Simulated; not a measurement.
# Atoms in YCl₃

YCl₃, monoclinic, space group C2/m (No. 12); a = 6.762 Å, b = 11.623 Å, c = 6.151 Å and β = 111.3°. This is the relaxed structure, by LDA.

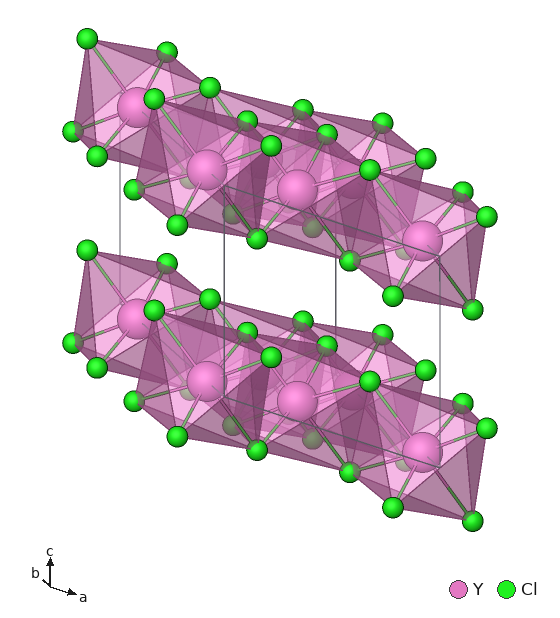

The Y atoms sit inside the shaded polyhedra. Thin lines mark the conventional cell. Atoms beyond the cell are drawn where they complete the neighbours of those inside.

Around each Y lie six Cl, at the corners of an octahedron, 2.60 Å away. The YCl₆ octahedra share edges with one another. Each Cl is bound to two Y. The bonds drawn link the atoms into layers; none run from one layer to the next.

The conventional cell holds 4 formula units in 450.5 Å³, which makes a density of 2.88 g/cm³. Whether YCl₃ takes this structure at room conditions isn't tested here.

Measured cost: 36 s on 1 thread of AMD EPYC 9R45 (Zen 5), shared host (cell relaxation, LDA, YCl3, 8 atoms, k-mesh 5×5×5, cutoff 420 eV).
